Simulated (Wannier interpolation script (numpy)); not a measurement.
# Spin Hall conductivity of AgAu by two programs

AgAu in the trigonal space group R3̄m, with a = 2.915 Å and c = 14.192 Å. The same cell went through two programs with PBEsol and spin–orbit coupling: the unnamed code with PAW potentials and a cutoff of 420 eV, Quantum ESPRESSO with norm-conserving potentials and 1143 eV (self-consistent meshes 8 × 8 × 8 and 10 × 10 × 10). Both sets of Wannier functions (6 × 6 × 6 k-points) were summed by one script, so the plot compares the states and their Wannier functions, not the sum. Here σ^z_xy means spin along z carried along x by a field along y, in units of (ħ/e) S/cm; papers that use ħ/2e print twice the number. Here x lies along a and z along c.

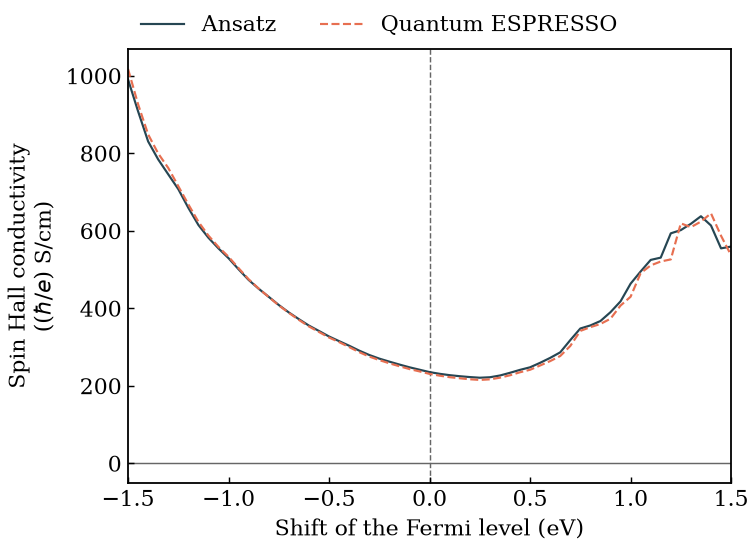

At the Fermi level the spin Hall conductivity σ^z_xy is 236 with the unnamed code and 231 (ħ/e) S/cm with Quantum ESPRESSO. Over the range shown the curves lie at most 67 (ħ/e) S/cm apart, at +1.20 eV, or 7 % of the largest value. The sum holds the intrinsic contribution only, without scattering. Whether AgAu takes this structure at room conditions isn't tested here.

Unless a measurement is named, the values are calculated.

Measured cost of this study's runs, whether or not they are used above (PBEsol, spin-orbit, AgAu, 2 atoms), on shared hosts:

| program | run | k-mesh | cutoff | hardware | wall time |
| --- | --- | --- | --- | --- | --- |
| Wannier interpolation script | sums over meshes up to 48×48×48 | 6×6×6 | 420 eV | 2 threads of Arm Neoverse N1 | 2.3 min |
| Quantum ESPRESSO's pw.x | SCF | 10×10×10 | 1142.9 eV | 2 MPI ranks of Arm Neoverse N1 | 20 min |
| Quantum ESPRESSO's pw.x | states at fixed density | 6×6×6 | 1142.9 eV | 2 MPI ranks of Arm Neoverse N1 | 42 min |
| Wannier interpolation script | sums over meshes up to 48×48×48 | 6×6×6 | 1142.9 eV | 2 threads of Arm Neoverse N1 | 94 s |

Each time is that of one step. Some steps read the files of earlier runs, which need not all be listed here.
